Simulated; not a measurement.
# V_N-V_Ga in GaN (F-43m), charge 0, part 2 of 2

How does the lattice of GaN (F-43m) respond to V_N-V_Ga at charge 0, and which states lie at the filling edge? The model is a cell of 54 host atoms with 1 N and 1 Ga taken out.

Plane-wave PAW DFT, r2SCAN; relaxation and single points of a defect supercell.

So far: The structure; Geometry, r2SCAN.

### 3. Single point on the relaxed structure

Level of this step: plane-wave PAW DFT, r2SCAN; single point of a neutral defect supercell on the structure relaxed with r2SCAN; PAW set soft_1.

This run also reports how far each state near the gap is spread.

Contents of q0.point/input.yaml:

```yaml
crystal:
  checkpoint: "../q0.relax_smeared.run"
  host: checkpoint
basis:
  ecutwfc: 500
  xc_grid: 2
hamiltonian:
  xc: r2scan
  pseudopotentials: { kind: paw, paw: { folder: soft_1 } }
kpoints:
  mp_grid: { grid: [2, 2, 2], shift: [0.5, 0.5, 0.5] }
scf:
  occupations: { method: fermi_dirac, width: 0.01 }
  max_iter: 80
output:
  forces: true
  eigenvalues: true
  charged_corrections:
    epsilon: 6.0
    static_epsilon: 10.56
    defect_position: [0.375, 0.375, 0.541667]
  eigenstates: { localisation: true }
  populations: true
  band_densities: [{ bands: [v1, v1] }, { bands: [c1, c1] }]
  write_density: true
  write_potential: true
  volumetric_format: npy
checkpoint:
  read: "../q0.relax_smeared.run"
  write: "../q0.point.run"
  compress: false
  write_wavefunctions: false
  write_every: 100000
```

Started as:

```console
dft run input.yaml --threads 8 --pin off --max-ram 15073MiB --backend cpu --events-out ev --progress --plain --runs-dir out
```

Numbers of over 12 decimals in the logs are rounded to 6 here.

Output:

```text
[...]
crystal.checkpoint: the structure is that of <dir>, a `relax` run, at its step 9: its result, under r2scan at a charge of 0 e; 52 atoms read, 0 with a starting moment; crystal.structure_sha256 for this input is
[...]
Crystal: 52 atoms, lattice volume = 614.353 Å³
Basis set: ecut = 500 eV, 15593 PW (Γ), exchange–correlation on 144×144×144 points (8 copies of the dense FFT grid, shifted against one another)
Bands: 286, of which v1, the nominal top of the filled ones, is band 234 counted from 1 (233 counted from 0)
Symmetry: 1 space group operations
[...]
k-points: 4 of 8 (time reversal used)
[...]
Stability of the state it starts from, as read at its close in the unpolarized treatment: not read negative (Ritz values of 1 − χ₀K, real part plus size of imaginary part, from 1.1 to 1.3, by its mixing steps under no symmetry)
[...]
SCF iter   1: F=—  HF=-108578.987907 eV  |F-HF|=—  |Δ(HF+E_count)|=         —  Δρ=9.30e-7  dr2=8.10e-9  dr2_τ=3.07e-10  ethr=5.47e-12  ⟨swp⟩=3.8  Hψ=2824  notcnv=0
[...]
SCF iter   2: F=-108578.987907 eV  HF=-108578.987907 eV  |F-HF|=2.91e-10  |Δ(HF+E_count)|=   1.72e-9  Δρ=6.33e-7  dr2=4.08e-9  dr2_τ=3.42e-11  ethr=1.73e-12  ⟨swp⟩=6.0  Hψ=5406  notcnv=0
SCF 1 converged in 2 iterations: F = -108578.987907 eV  dr2 = 4.08e-9
[...]
SCF converged after 2 iterations
Free energy (F): -108578.987907 eV
[...]
Internal energy: -108578.987907 eV  (E = F + TS)
E sigma→0 (E₀):  -108578.987907 eV
Fermi energy:    10.077000 eV
[...]
--- Forces (eV/Å), atoms counted from 1 ---
  atom   1  Ga     0.00050045     0.00207506     0.00248232
  atom   2  N     -0.00385893    -0.00426540    -0.00049207
  [... 8 atoms left out ...]
  atom  11  Ga    -0.00147321     0.00524281     0.00244445
  atom  12  N     -0.00469591    -0.00168259     0.00022544
  [... 10 atoms left out ...]
  atom  23  Ga     0.00413784    -0.00220511     0.00032210
  atom  24  N     -0.00198177    -0.00425203    -0.00040646
  [... 2 atoms left out ...]
  atom  27  Ga     0.00258692    -0.00133354     0.00273014
  atom  28  N     -0.00363658    -0.00448632     0.00352931
  [... 2 atoms left out ...]
  atom  31  Ga    -0.00569280    -0.00531279    -0.00084166
  [... 7 atoms left out ...]
  atom  39  Ga     0.00404029     0.00208957    -0.00052091
  [... 3 atoms left out ...]
  atom  43  Ga    -0.00242675    -0.00949943     0.00239633
  [... 1 atom left out ...]
  atom  45  Ga     0.00062414    -0.00049520    -0.00442940
  [... 7 atoms left out ...]
  max |Σ_I F_I| component: 5.63e-3 eV/Å
--- Band table (eV) ---
[...]
[... further k-points left out ...]
--- Löwdin populations: 52 sites ---
  site symbol       q [e]
     0     Ga     12.1625
     1      N      5.8056
  [... 8 atoms left out ...]
    10     Ga     12.1644
    11      N      5.8232
  [... 10 atoms left out ...]
    22     Ga     12.1644
    23      N      5.8232
  [... 2 atoms left out ...]
    26     Ga     12.1538
    27      N      5.8191
  [... 2 atoms left out ...]
    30     Ga     12.1552
  [... 7 atoms left out ...]
    38     Ga     12.1645
  [... 3 atoms left out ...]
    42     Ga     12.1552
  [... 1 atom left out ...]
    44     Ga     12.1641
  [... 7 atoms left out ...]
  spilling = 0.001825 (of n_electrons = 468.000000)
--- Band densities, each state counted as filled ---
  window                                       electrons  max residual (eV)  cut levels
  bands: [v1, v1]                               2.000000             1.1e-9           0
  bands: [c1, c1]                               2.000000             1.9e-5           0
```

The job ended after 23 s (8 threads of Arm Neoverse V2, shared host; peak memory 4.3 GiB; 2.9 min of CPU time).

States next to the filling edge at the first k-point, on the run's own zero (eigenstates.tsv). The participation number counts the atoms that a state is spread over, of 52; bands count from 0.

| spin | band | energy (eV) | occupation | participation | largest share on | share |
| --- | --- | --- | --- | --- | --- | --- |
| both | 228 | 8.376 | 2.00 | 23.6 | N12 | 0.09 |
| both | 229 | 8.502 | 2.00 | 9.1 | N24 | 0.19 |
| both | 230 | 8.708 | 2.00 | 20.5 | N28 | 0.10 |
| both | 231 | 8.718 | 2.00 | 29.8 | N28 | 0.09 |
| both | 232 | 9.544 | 2.00 | 4.9 | N28 | 0.41 |
| both | 233 | 9.845 | 2.00 | 4.2 | N12 | 0.34 |
| both | 234 | 10.274 | 0.00 | 11.6 | Ga31 | 0.15 |
| both | 235 | 11.877 | 0.00 | 44.1 | Ga27 | 0.05 |
| both | 236 | 12.758 | 0.00 | 13.4 | Ga27 | 0.22 |
| both | 237 | 13.091 | 0.00 | 10.1 | Ga43 | 0.20 |
| both | 238 | 13.334 | 0.00 | 26.1 | Ga27 | 0.13 |

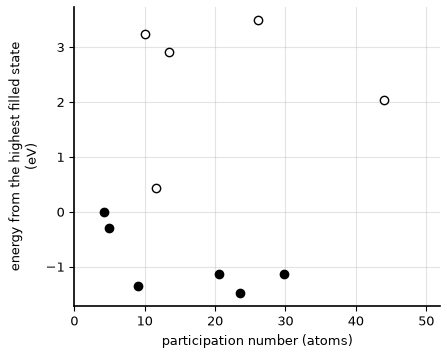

States next to the filling edge at the first k-point: energy against spread. Filled marks are occupied, open marks empty.

Under r2SCAN at the first k-point of a 2×2×2 shifted mesh, the highest filled state is spread over 4 of 52 atoms, and the lowest empty one, 0.43 eV above it, is spread over 12 of 52 atoms.

Löwdin populations of the atoms near the centre, and their excess over far atoms of the same element, which can also hold differences between inequivalent host sites (the log counts sites from 0):

```
atom  distance from the centre (Å)  electrons  excess
 N24                          2.52      5.823   0.014
 N12                          2.52      5.823   0.014
 N28                          2.53      5.819   0.010
Ga43                          2.73     12.155  -0.005
Ga27                          2.74     12.154  -0.007
Ga31                          2.74     12.155  -0.005
Ga23                          3.30     12.164   0.004
Ga39                          3.30     12.165   0.004
```

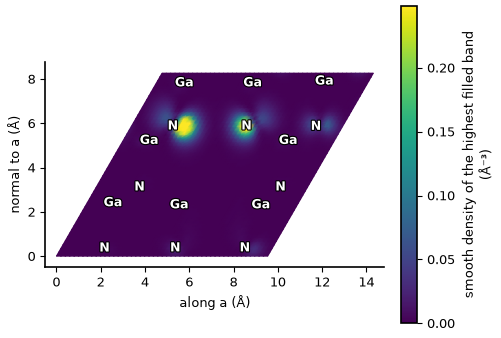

Smooth density of the highest filled band in the ac plane at fractional y = 0.375, through the centre, with atoms of Ga and N within 0.45 Å of it.

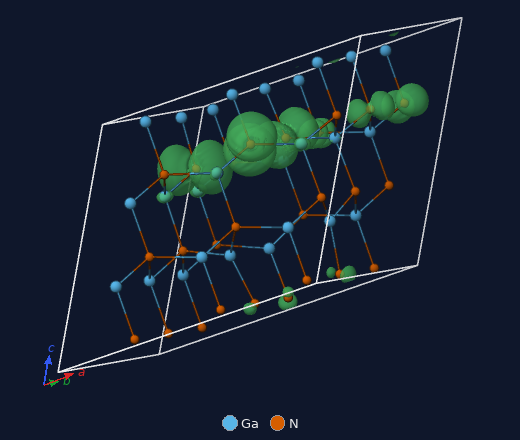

Surface of smooth density of the highest filled band = 0.022 Å⁻³, which holds about 70 % of the integral of its size.

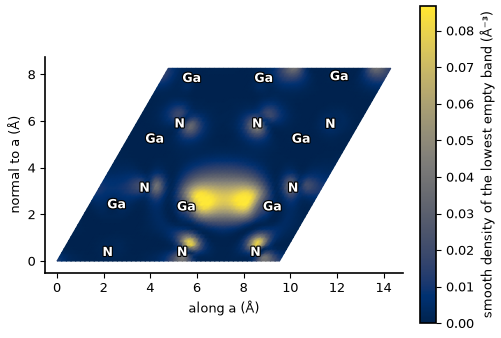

Smooth density of the lowest empty band in the ac plane at fractional y = 0.375, through the centre, with atoms of Ga and N within 0.45 Å of it.

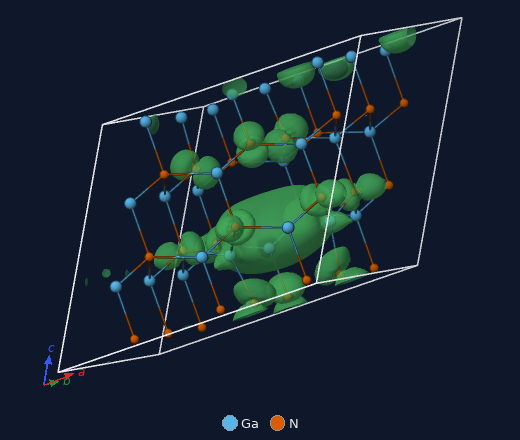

Surface of smooth density of the lowest empty band = 0.011 Å⁻³, which holds about 70 % of the integral of its size.

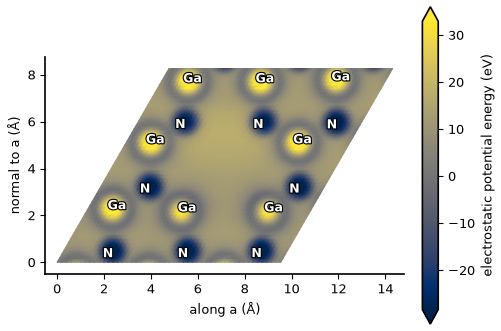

Electrostatic potential energy in the ac plane at fractional y = 0.375, through the centre, with atoms of Ga and N within 0.45 Å of it. With pseudopotentials it is smooth inside the atoms' cores, unlike the true potential.

From the caveats of place-levels on the r2SCAN run of this state at a 2×2×2 shifted mesh, each cut to its opening words:

- charge 0: the far atoms show a dipole or second moment of the defect's charge, for which the correction takes or leaves out 2.402 eV: further moments aren't read, and [...]
- charge 0: its displacements don't fall off away from the defect: farther atoms stand 0.026 Å off the host's places

### 4. Results

| Quantity | Value |
| --- | --- |
| charge | 0 |
| total moment | none, the run has no spin polarisation |
| energy over the lowest state of this charge, uncorrected | 0.13 eV |
| energy gained in the first finished relaxation of this state as set up | 1.93 eV, from the randomly displaced start |
| largest displacement from the ideal sites | 0.31 Å |
| atoms nearest to the centre | N 2.52, N 2.52, N 2.53, Ga 2.73, Ga 2.74, Ga 2.74 Å |
| highest filled state at the first k-point | spread over 4 of 52 atoms |
| lowest empty state at the first k-point | 0.43 eV above it, spread over 12 of 52 atoms |

**Reading.** At charge 0 the cell relaxes by 1.93 eV from its start (a figure that depends in part on that start) in its first finished relaxation; after the last one (r2SCAN) atoms stand up to 0.31 Å from the ideal sites; at the first k-point the highest filled state is spread over 4 of 52 atoms and the lowest empty one lies 0.43 eV above it. place-levels (r2SCAN) holds charge 0 at 2 μB (lowest) and 0 μB (0.13 eV over the lowest), and puts (+1/0) at 0.70 eV and (0/−1) at 1.05 eV above the valence top, with a gap of 2.17 eV. Another run of this charge, with another spin or start, lies 0.13 eV lower under r2SCAN at a 2×2×2 shifted mesh, a margin that sampling or further relaxation can turn. The energy fell by 1.934 eV from the randomly displaced start; against the sites as typed, Ga27 ends farthest off, by 0.31 Å, once the mean shift is taken out. Fixed occupations did not converge here, and a width of 0.01 eV did. Keep in mind: r2SCAN makes the gap too small and tends to spread out bound carriers.

[Logs are printed without paths, hosts, clocks, repeated set-up lines and the standing remarks that a program may print on its own settings, such as how far it seeks lower states.]

[Hosts, paths, dates, database ids (printed as entryN), source tags and the programs' standing remarks are cut or masked in the printed files.]

[A defect's name tells the site on which it was built; relaxed atoms can leave that site.]

[For some hosts the program warned that the k-mesh of the response run may be too coarse for force constants and the static dielectric constant; such warnings are not shown here.]
